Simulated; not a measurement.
# How fast states decay through Hf2N2O, part 2 of 2

Aim: the decay constants that govern tunnelling through Hf2N2O.

PBE DFT, plane waves, PAW files (the session's first sound run).

So far. Step 3 (Decaying states in the gap): At the listed wavevectors the last open channel is at -0.05 eV and the next at +1.20 eV on the grid. At +0.60 eV, the grid energy nearest the filling level (the middle of the gap on the SCF mesh), the slowest state at the listed wavevectors decays with κ = 0.155 Å⁻¹, its amplitude falling by e over 6.5 Å. Through 1 nm of this crystal that state's transmission falls by exp(−2 × 0.155 Å⁻¹ × 10 Å) = 0.045.

## (5) Band edges at another level

Against step 2, at the same geometry, the functional changes.

Total energies of two functionals don't compare.

This step: LDA DFT, plane waves, PAW files.

The edges again with LDA, at the same atoms.

Input file input.yaml:

```yaml
crystal:
  lattice:
    - [4.273118, 0.0, 0.0]
    - [0.0, 3.437084, 0.0]
    - [-1.528903, 0.0, 8.543279]
  atoms:
    - { symbol: Hf, position: [0.211813, 0.75, 0.893803] }
    - { symbol: Hf, position: [0.374712, 0.75, 0.32929] }
    - { symbol: Hf, position: [0.625288, 0.25, 0.67071] }
    - { symbol: Hf, position: [0.788187, 0.25, 0.106197] }
    - { symbol: "N", position: [0.171644, 0.25, 0.7511] }
    - { symbol: "N", position: [0.283972, 0.25, 0.097189] }
    - { symbol: "N", position: [0.716028, 0.75, 0.902811] }
    - { symbol: "N", position: [0.828356, 0.75, 0.2489] }
    - { symbol: O, position: [0.68774, 0.75, 0.560924] }
    - { symbol: O, position: [0.31226, 0.25, 0.439076] }
kpoints:
  mp_grid: { grid: [5, 7, 3] }
  band_path: { path: [VBM, CBM], npoints: 30 }
scf:
  occupations: { method: fixed }
hamiltonian:
  xc: lda
output:
  eigenvalues: true
```

Run with:

```console
$ dft run input.yaml --threads 2 --pin off --max-ram 4096MiB --backend cpu --events-out ev --progress --plain --runs-dir out
```

Numbers of over 12 decimals in the logs are rounded to 6 here.

The program printed:

```text
[...]
Crystal: 10 atoms, lattice volume = 125.476 Å³
Basis set: ecut = 420 eV, 2467 PW (Γ)
Bands: 82, of which v1, the nominal top of the filled ones, is band 68 counted from 1 (67 counted from 0)
Symmetry: 4 space group operations
[...]
k-points: 32 of 105
[...]
SCF iter   1: F=—  HF=-64530.704953 eV  |F-HF|=—  |Δ(HF+E_count)|=         —  Δρ=1.54e-2  dr2=4.15e-1  ethr=1.77e-3  ⟨swp⟩=4.1  Hψ=7288  notcnv=0  defer=344
[...]
SCF iter   9: F=-64530.608685 eV  HF=-64530.608686 eV  |F-HF|=8.91e-9  |Δ(HF+E_count)|=   2.72e-8  Δρ=4.87e-6  dr2=4.16e-8  ethr=7.35e-11  ⟨swp⟩=10.1  Hψ=10168  notcnv=0
SCF 1 converged in 9 iterations: F = -64530.608685 eV  dr2 = 4.16e-8
[...]
NSCF: frozen V_eff on 80 k-points
[...]
SCF converged after 9 iterations
Free energy (F): -64530.608685 eV
[...]
Internal energy: -64530.608685 eV  (E = F + TS)
E sigma→0 (E₀):  -64530.608685 eV
Fermi energy:    15.698791 eV
[...]
--- Band table (eV; the first three rows and the last of 32) ---
  k-point 0: bands = [... 64 lower, 14.5897, 15.2022, 15.3772, 15.6988, 17.7440, 18.1897, 18.8520, 18.9916, ... 10 higher]
  k-point 1: bands = [... 64 lower, 14.2233, 14.7373, 15.4084, 15.6943, 17.8373, 18.4820, 18.8529, 18.8646, ... 10 higher]
  k-point 2: bands = [... 64 lower, 14.5308, 14.6163, 15.3254, 15.3900, 17.8078, 18.1434, 18.5025, 19.3801, ... 10 higher]
  k-point 31: bands = [... 64 lower, 14.1554, 14.3525, 14.9145, 15.0872, 19.4886, 19.5401, 19.6502, 19.7159, ... 10 higher]
```

It took 2.3 min on 2 threads of Arm Neoverse N1, shared host; peak memory 0.63 GiB.

This step gave:

```
free energy        : -64530.6087 eV
Fermi energy       : 15.70 eV
gap on the k-mesh  : 1.120 eV
gap on path        : 1.069 eV, by band count; negative where bands overlap
direct gap on path : 1.679 eV
```

Electronic bands along the path, in eV, zero at the Fermi level (highest filled level under fixed occupations); v1 is the highest filled band, c1 the lowest empty one:

```
point     v4     v3     v2     v1    c1    c2    c3    c4
  VBM  -1.11  -0.50  -0.32   0.00  2.05  2.49  3.15  3.29
  CBM  -1.04  -0.94  -0.92  -0.69  1.07  2.05  3.45  3.78
```

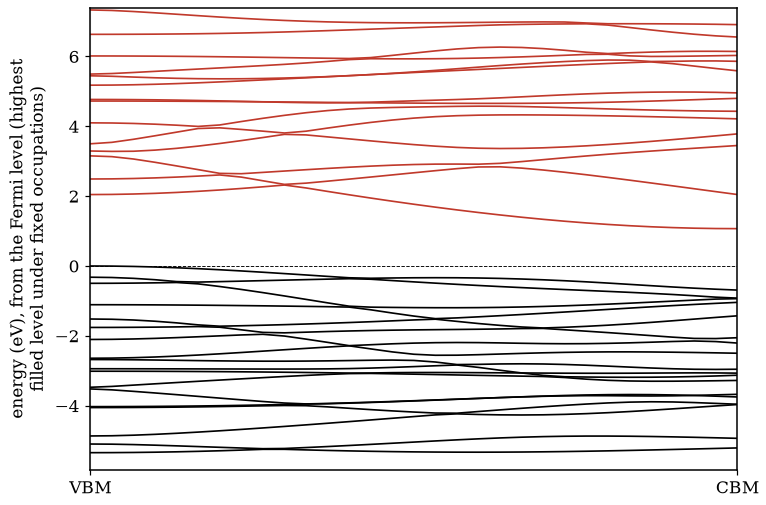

Electronic bands along the path; lines of filled and empty bands in two colours.

The searched edges give 1.07 eV, under the 1.12 eV of the mesh, which misses an edge.

## (6) Complex bands at another level

This step: LDA DFT, plane waves, PAW files; complex bands by layer matching along the plane's normal.

The complex bands at that level, over its own gap, at (0, 0) and (0.3802, 0).

Input file input.yaml:

```yaml
crystal:
  lattice:
    - [3.437084, 0.0, 0.0]
    - [0.0, 8.6790068819, 0.0]
    - [0.0, -0.7527569708, 4.2062922372]
  atoms:
    - { symbol: Hf, position: [0.75, 0.893803, 0.211813] }
    - { symbol: Hf, position: [0.75, 0.32929, 0.374712] }
    - { symbol: Hf, position: [0.25, 0.67071, 0.625288] }
    - { symbol: Hf, position: [0.25, 0.106197, 0.788187] }
    - { symbol: "N", position: [0.25, 0.7511, 0.171644] }
    - { symbol: "N", position: [0.25, 0.097189, 0.283972] }
    - { symbol: "N", position: [0.75, 0.902811, 0.716028] }
    - { symbol: "N", position: [0.75, 0.2489, 0.828356] }
    - { symbol: O, position: [0.75, 0.560924, 0.68774] }
    - { symbol: O, position: [0.25, 0.439076, 0.31226] }
kpoints:
  mp_grid: { grid: [7, 3, 5] }
scf:
  occupations: { method: fixed }
hamiltonian:
  xc: lda
output:
  eigenvalues: true
  transmission:
    leads: [[0, 0]]
    kpoints: [[0.0, 0.0], [0.3802, 0.0]]
    e_range: [-1.0, 2.07]
    de: 0.05
```

The program printed:

```text
[...]
Crystal: 10 atoms, lattice volume = 125.476 Å³
Basis set: ecut = 420 eV, 2467 PW (Γ)
Bands: 82, of which v1, the nominal top of the filled ones, is band 68 counted from 1 (67 counted from 0)
Symmetry: 4 space group operations
[...]
k-points: 32 of 105
[...]
SCF iter   1: F=—  HF=-64530.705018 eV  |F-HF|=—  |Δ(HF+E_count)|=         —  Δρ=1.54e-2  dr2=4.15e-1  ethr=1.77e-3  ⟨swp⟩=3.9  Hψ=7276  notcnv=0  defer=338
[...]
SCF iter   9: F=-64530.608685 eV  HF=-64530.608686 eV  |F-HF|=2.07e-8  |Δ(HF+E_count)|=   2.06e-8  Δρ=5.05e-6  dr2=4.31e-8  ethr=7.35e-11  ⟨swp⟩=10.3  Hψ=10400  notcnv=0
SCF 1 converged in 9 iterations: F = -64530.608685 eV  dr2 = 4.31e-8
[...]
transmission: 6 of 12 steps passed
transmission: 12 of 12 steps passed
SCF converged after 9 iterations
Free energy (F): -64530.608685 eV
[...]
Internal energy: -64530.608685 eV  (E = F + TS)
E sigma→0 (E₀):  -64530.608685 eV
Fermi energy:    15.698782 eV
[...]
--- Band table (eV; the first three rows and the last of 32) ---
  k-point 0: bands = [... 64 lower, 14.5897, 15.2022, 15.3772, 15.6988, 17.7440, 18.1897, 18.8520, 18.9916, ... 10 higher]
  k-point 1: bands = [... 64 lower, 14.3277, 14.5730, 14.7882, 15.2185, 18.3446, 18.7717, 18.9470, 19.1429, ... 10 higher]
  k-point 2: bands = [... 64 lower, 13.9968, 14.1836, 14.6096, 14.9354, 18.3484, 18.5329, 19.6279, 19.7551, ... 10 higher]
  k-point 31: bands = [... 64 lower, 14.0257, 14.5008, 14.9000, 15.1713, 17.7496, 18.0823, 19.2593, 19.5525, ... 10 higher]
--- Transmission ---
  basis      : 263 plane waves across, 6 finite elements along
  points     : 2, as listed
[...]
crystal 0  : N4Hf4O2, at the sites [0, 0], period 4.2063 Å: whole cells are its period
[...]
channels       : 0.000000e0 a spin
[...]
slowest decay  : 0.1486 /Å at (0.0000, 0.0000)
```

Wall time 2.8 min (2 threads); peak memory 1.1 GiB.

This step gave:

| Item | Value |
| --- | --- |
| level to which the leads are filled | 0.5599 eV from the Fermi level |
| decay constant at the filling level, zone centre | 0.1486 Å⁻¹ |
| decay constant at the filling level, slowest listed point | 0.1486 Å⁻¹ |

K parallel (0, 0); values up to 1.5 1/Å, a degenerate pair printed once or twice; energies at which all values exceed this have no row. Im kz of the slowest decaying states against energy, zero at the highest filled level on the SCF mesh:

```
energy (eV)  decay 1 (Å⁻¹)  decay 2 (Å⁻¹)  decay 3 (Å⁻¹)  decay 4 (Å⁻¹)
    -1.0000          0.142          0.207          0.353          0.411
    -0.7500          0.195          0.414          0.452          0.549
    -0.5000         0.0264          0.467          0.477          0.540
    -0.2500         0.0814          0.197          0.494          0.500
     0.0000         0.0109          0.156          0.253          0.504
     0.2500          0.104          0.189          0.281          0.509
     0.5000          0.143          0.204          0.295          0.496
     0.7500          0.170          0.208          0.302          0.473
     1.0000          0.191          0.204          0.302          0.451
     1.2500          0.190          0.207          0.298          0.429
     1.5000          0.167          0.221          0.290          0.403
     1.7500          0.129          0.231          0.276          0.373
     2.0000         0.0527          0.240          0.256          0.331
```

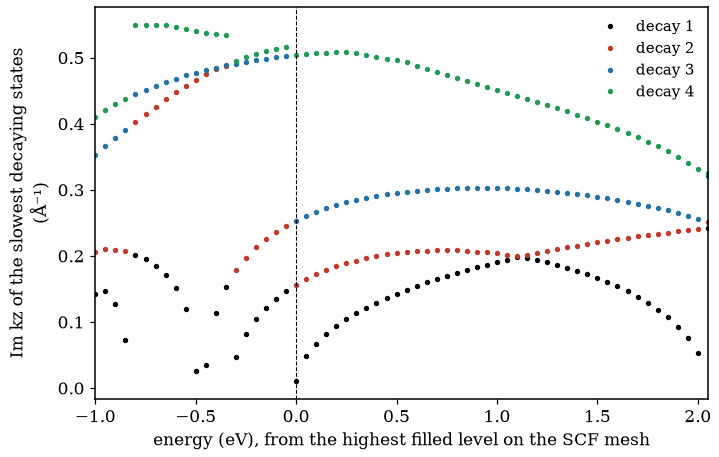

Im kz of the slowest decaying states, plotted against energy.

K parallel (0.3802, 0); values up to 1.5 1/Å, a degenerate pair printed once or twice; energies at which all values exceed this have no row. Im kz of the slowest decaying states against energy, zero at the highest filled level on the SCF mesh:

```
energy (eV)  decay 1 (Å⁻¹)  decay 2 (Å⁻¹)  decay 3 (Å⁻¹)  decay 4 (Å⁻¹)
    -1.0000         0.0449          0.114          0.191          0.239
    -0.7500         0.0635          0.119          0.440          0.550
    -0.5000          0.101          0.112          0.165          0.221
    -0.2500          0.162          0.191          0.204          0.276
     0.0000          0.196          0.205          0.250          0.310
     0.2500          0.211          0.222          0.279          0.334
     0.5000          0.210          0.243          0.299          0.351
     0.7500          0.155          0.246          0.263          0.312
     1.0000          0.071          0.270          0.295          0.314
     1.2500          0.283          0.295          0.325          0.376
     1.5000          0.282          0.285          0.327          0.378
     1.7500          0.197          0.307          0.325          0.378
     2.0000         0.0779          0.319          0.321          0.376
```

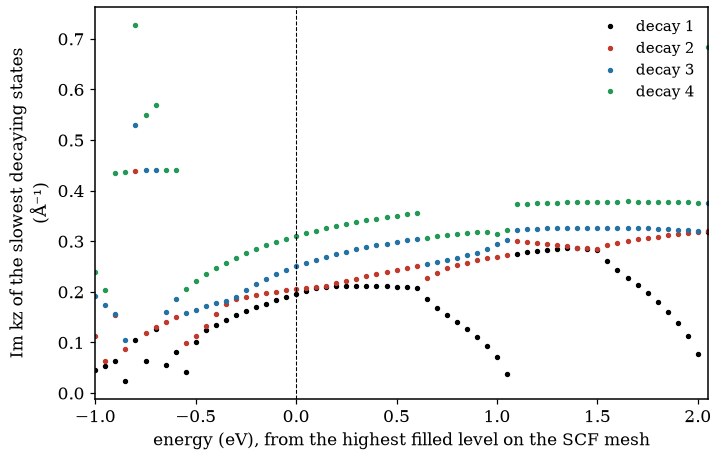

Im kz of the slowest decaying states against energy.

K parallel (0.3802, 0). The Re kz of states that move upwards by energy, zero at the highest filled level on the SCF mesh:

```
energy (eV)  channel 1 (Å⁻¹)  channel 2 (Å⁻¹)  channel 3 (Å⁻¹)  channel 4 (Å⁻¹)  channel 5 (Å⁻¹)
     -1.000           -0.169          -0.0987            0.253                -                -
     -0.500                -                -                -                -                -
      0.000                -                -                -                -                -
      0.500                -                -                -                -                -
      1.000                -                -                -                -                -
      1.500            0.184                -                -                -                -
      2.000            0.282                -                -                -                -
```

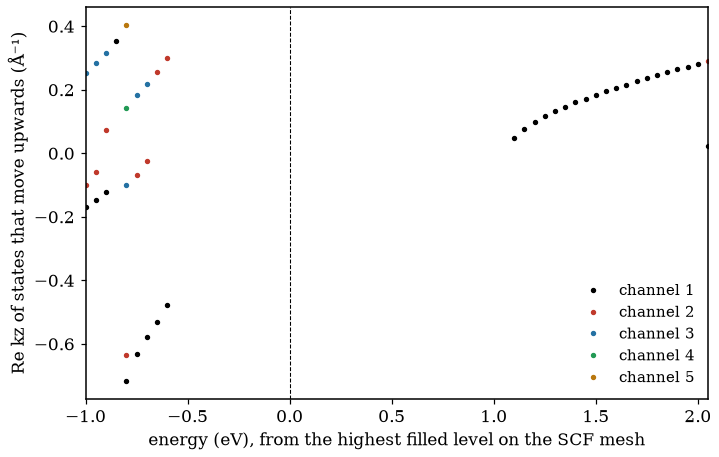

Re kz of states that move upwards, plotted against energy.

At the listed wavevectors the last open channel is at -0.05 eV and the next at +1.10 eV on the grid. At +0.55 eV, the grid energy nearest the filling level (the middle of the gap on the SCF mesh), the slowest state at the listed wavevectors decays with κ = 0.149 Å⁻¹, its amplitude falling by e over 6.7 Å; the first such run, plane (100), gave 0.155 Å⁻¹ over as many of its listed wavevectors.

## (7) The same cell, other settings

This step: PBE DFT, plane waves, PAW files; complex bands by layer matching along the plane's normal; changed: scf.mixing = {"algorithm": "anderson", "beta": 0.005, "ndim": 1}, scf.max_iter = 100.

This run repeats an earlier one, its twin (the complex run, plane (100)), with four settings changed (scf.mixing.algorithm, scf.mixing.beta, scf.mixing.ndim, scf.max_iter; files written aside). The setting was drawn as a possible misstep, on purpose. Where the input is shown as a difference, that is against the step before, not the twin.

Changes to input.yaml since step 6:

```diff
@@ -20,4 +20,6 @@
   occupations: { method: fixed }
+  mixing: { algorithm: anderson, beta: 0.005, ndim: 1 }
+  max_iter: 100
 hamiltonian:
-  xc: lda
+  xc: pbe
 output:
@@ -26,4 +28,4 @@
     leads: [[0, 0]]
-    kpoints: [[0.0, 0.0], [0.3802, 0.0]]
-    e_range: [-1.0, 2.07]
+    kpoints: [[0.0, 0.0], [0.3802, 0.0], [0.5, 0.0]]
+    e_range: [-1.0, 2.19]
     de: 0.05
```

The program printed:

```text
Engine: dft, aarch64-unknown-linux-gnu
Pseudopotentials: kind: paw
Pseudopotential: Hf, paw, valence charge 26, recommended cutoff 420 eV (normal), Hf.paw
Pseudopotential: N, paw, valence charge 5, recommended cutoff 420 eV (normal), N.paw
Pseudopotential: O, paw, valence charge 6, recommended cutoff 420 eV (normal), O.paw
Functional definition: PBE
  parameter kappa = 0.804
  parameter beta = 0.066725
  exchange = pbe_x(kappa = kappa, mu = beta*pi^2/3)
  correlation = pbe_c(beta = beta)
Crystal: 10 atoms, lattice volume = 125.476 Å³
Basis set: ecut = 420 eV, 2467 PW (Γ)
Bands: 82, of which v1, the nominal top of the filled ones, is band 68 counted from 1 (67 counted from 0)
Symmetry: 4 space group operations
Space group: P21/m (ITA 11), of the structure as read, at distance tolerance 5.0e-5 Å
k-points: 32 of 105
Non-local potential: Hf, projectors of the file, l = 0: 3, l = 1: 2, l = 2: 2, l = 3: 3
Non-local potential: N, projectors of the file, l = 0: 2, l = 1: 2, l = 2: 1
Non-local potential: O, projectors of the file, l = 0: 2, l = 1: 2, l = 2: 1
PAW form: soft (Blöchl's): semilocal exchange-correlation on the pseudo side does not see the compensation charge
PAW one-centre angular grid: Hf, 590 points (default); XC on 64 Gauss nodes
PAW one-centre angular grid: N, 110 points (default); XC on 64 Gauss nodes
PAW one-centre angular grid: O, 110 points (default); XC on 64 Gauss nodes
Initial density: superposition of atomic densities (neutral atoms: chi_scale 0, normalization atom), corrected by the library's trained network
Initial wavefunctions: pseudopotential atomic-orbital guess
Functional: x = pbe(κ = 0.804, μ = 0.219515), c = pbe(β = 0.066725)
SCF iter   1: F=—  HF=-65572.167491 eV  |F-HF|=—  |Δ(HF+E_count)|=         —  Δρ=5.40e-3  dr2=1.43e-1  ethr=1.77e-3  ⟨swp⟩=4.0  Hψ=7318  notcnv=0  defer=352
preconditioner: auto → Resta (q_TF=auto, 2.765 Å⁻¹)  ε∞=5.5  [insulator: Δε(μ)=1.131 eV  Ē_g=17.590 eV  n_scr=44 (ndim 1)  ℏωp=37.5 eV  f_vac=0.065  ε∞_Penn≈5.5]
SCF iter   2: F=—  HF=-65572.166620 eV  |F-HF|=—  |Δ(HF+E_count)|=   8.71e-4  Δρ=5.36e-3  dr2=1.41e-1  ethr=1.05e-4  ⟨swp⟩=1.5  Hψ=3092  notcnv=0  defer=355
SCF iter   3: F=—  HF=-65572.166193 eV  |F-HF|=—  |Δ(HF+E_count)|=   4.27e-4  Δρ=5.30e-3  dr2=1.39e-1  ethr=1.04e-4  ⟨swp⟩=1.0  Hψ=2400  notcnv=0  defer=257
SCF iter   4: F=—  HF=-65572.165833 eV  |F-HF|=—  |Δ(HF+E_count)|=   3.60e-4  Δρ=5.25e-3  dr2=1.37e-1  ethr=1.02e-4  ⟨swp⟩=1.0  Hψ=2400  notcnv=0  defer=225
SCF iter   5: F=—  HF=-65572.165484 eV  |F-HF|=—  |Δ(HF+E_count)|=   3.50e-4  Δρ=5.20e-3  dr2=1.35e-1  ethr=1.01e-4  ⟨swp⟩=1.0  Hψ=2400  notcnv=0  defer=224
SCF iter   6: F=—  HF=-65572.165144 eV  |F-HF|=—  |Δ(HF+E_count)|=   3.40e-4  Δρ=5.16e-3  dr2=1.33e-1  ethr=9.91e-5  ⟨swp⟩=1.0  Hψ=2400  notcnv=0  defer=224
SCF iter   7: F=—  HF=-65572.164808 eV  |F-HF|=—  |Δ(HF+E_count)|=   3.36e-4  Δρ=5.11e-3  dr2=1.31e-1  ethr=9.76e-5  ⟨swp⟩=1.0  Hψ=2400  notcnv=0  defer=224
SCF iter   8: F=—  HF=-65572.164476 eV  |F-HF|=—  |Δ(HF+E_count)|=   3.32e-4  Δρ=5.06e-3  dr2=1.29e-1  ethr=9.62e-5  ⟨swp⟩=1.0  Hψ=2400  notcnv=0  defer=224
SCF iter   9: F=—  HF=-65572.164150 eV  |F-HF|=—  |Δ(HF+E_count)|=   3.26e-4  Δρ=5.01e-3  dr2=1.27e-1  ethr=9.48e-5  ⟨swp⟩=1.0  Hψ=2400  notcnv=0  defer=224
[...]
SCF iter  94: F=—  HF=-65572.149368 eV  |F-HF|=—  |Δ(HF+E_count)|=   8.86e-5  Δρ=2.63e-3  dr2=4.09e-2  ethr=3.04e-5  ⟨swp⟩=1.0  Hψ=2400  notcnv=0  defer=224
SCF iter  95: F=—  HF=-65572.149280 eV  |F-HF|=—  |Δ(HF+E_count)|=   8.76e-5  Δρ=2.61e-3  dr2=4.04e-2  ethr=3.01e-5  ⟨swp⟩=1.0  Hψ=2400  notcnv=0  defer=224
SCF iter  96: F=—  HF=-65572.149193 eV  |F-HF|=—  |Δ(HF+E_count)|=   8.78e-5  Δρ=2.60e-3  dr2=3.99e-2  ethr=2.97e-5  ⟨swp⟩=1.0  Hψ=2400  notcnv=0  defer=224
SCF iter  97: F=—  HF=-65572.149107 eV  |F-HF|=—  |Δ(HF+E_count)|=   8.61e-5  Δρ=2.58e-3  dr2=3.94e-2  ethr=2.93e-5  ⟨swp⟩=1.0  Hψ=2400  notcnv=0  defer=224
SCF iter  98: F=—  HF=-65572.149051 eV  |F-HF|=—  |Δ(HF+E_count)|=   5.56e-5  Δρ=2.57e-3  dr2=3.89e-2  ethr=2.90e-5  ⟨swp⟩=7.7  Hψ=7573  notcnv=0
SCF iter  99: F=—  HF=-65572.148970 eV  |F-HF|=—  |Δ(HF+E_count)|=   8.09e-5  Δρ=2.55e-3  dr2=3.85e-2  ethr=2.86e-5  ⟨swp⟩=2.0  Hψ=6016  notcnv=0
SCF iter 100: F=—  HF=-65572.148890 eV  |F-HF|=—  |Δ(HF+E_count)|=   7.98e-5  Δρ=2.54e-3  dr2=3.80e-2  ethr=2.83e-5  ⟨swp⟩=2.0  Hψ=6016  notcnv=0
Error: did not converge after 100 iterations: dr2 = 3.80e-2 (threshold 1.00e-7), under the density mixer `anderson`; at k-index 16, counted from 0 in this SCF's own list of k-points, the highest band that the last eigensolve's fill by count filled, 15.679073 eV, and the lowest that it left empty, 17.482502 eV, lay 1.803e0 eV apart, the closest at any k-point: where those lie closer than the levels still move from one iteration to the next, and no symmetry of the run holds them equal, such a fill need not settle, and opposed starting moments at zero total moment, or else a narrow smearing, may settle it (`scf.occupations.method`, Limitations, in the input reference); [rest of the remark cut]
```

It took 2.1 min on 2 threads; peak memory 0.52 GiB.

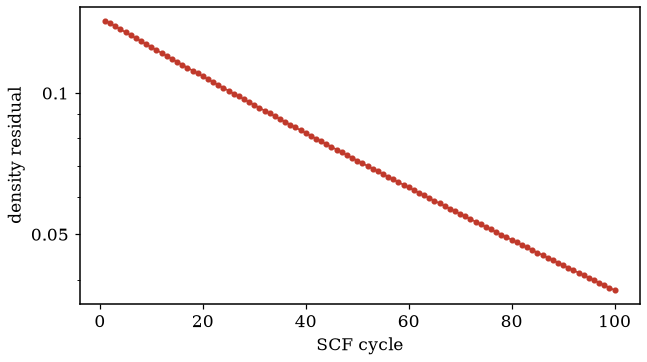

Residual by cycle in this run.

The run stopped without converging, so none of its numbers is a property of the system.

After 100 cycles the residual stands at 0.038, against 0.071 at cycle 51 and a least value of 0.038. The cap of 100 cycles in the input ended the loop.

The program's message: “Error: did not converge after 100 iterations: dr2 = 3.80e-2 (threshold 1.00e-7), under the density mixer `anderson`; at k-index 16, counted from 0 in this SCF's own list of k-points, the highest band …”

The fault put into the input: mixing far too weak (scf.mixing).

## (8) The same cell, other settings

This step: PBE DFT, plane waves, PAW files; complex bands by layer matching along the plane's normal; changed: output.transmission.e_range = [1, -1], scf.max_iter = 60.

This run repeats an earlier one, its twin (the complex run, plane (100)), with two settings changed (output.transmission.e_range, scf.max_iter; files written aside). The setting was drawn as a possible misstep, on purpose. Where the input is shown as a difference, that is against the step before, not the twin.

Changes to input.yaml since step 7:

```diff
@@ -20,4 +20,3 @@
   occupations: { method: fixed }
-  mixing: { algorithm: anderson, beta: 0.005, ndim: 1 }
-  max_iter: 100
+  max_iter: 60
 hamiltonian:
@@ -29,3 +28,3 @@
     kpoints: [[0.0, 0.0], [0.3802, 0.0], [0.5, 0.0]]
-    e_range: [-1.0, 2.19]
+    e_range: [1, -1]
     de: 0.05
```

The program printed:

```text
Error: invalid value for `output.transmission.e_range`: [1, -1] eV must be finite with min < max
```

It took 0.08 s on 2 threads; peak memory 0.08 GiB.

The program refused the input before any cycle.

The program's message: “Error: invalid value for `output.transmission.e_range`: [1, -1] eV must be finite with min < max”

The change that led to it: output.transmission.e_range = [1, -1].

## (9) Outcome

```json
{
 "band gap": "1.19 eV",
 "least decay constant at mid-gap, normal to (100)": "0.155 Å⁻¹",
 "least decay constant on a mesh, normal to (100)": "0.153 Å⁻¹",
 "least decay constant, LDA": "0.149 Å⁻¹"
}
```

In words: With PBE, the slowest decay at the wavevectors tried is κ = 0.155 Å⁻¹, normal to (100). Through such a film the transmission near mid-gap falls as exp(−2κd), a factor of ten every 7.4 Å. A free electron under a barrier of half the gap would need a mass of 0.15 mₑ to decay at this rate. With LDA the gap goes from 1.19 to 1.07 eV and the decay constant, over the first 2 listed wavevectors, from 0.155 to 0.149 Å⁻¹. A semilocal functional narrows gaps, so real decay constants are likely larger.

[Logs are printed without paths, hosts, clocks, repeated set-up lines and the standing remarks that a program may print on its own settings, such as how far it seeks lower states.]

[Hosts, paths, dates, database ids (printed as entryN), source tags and the programs' standing remarks are cut or masked in the printed files.]
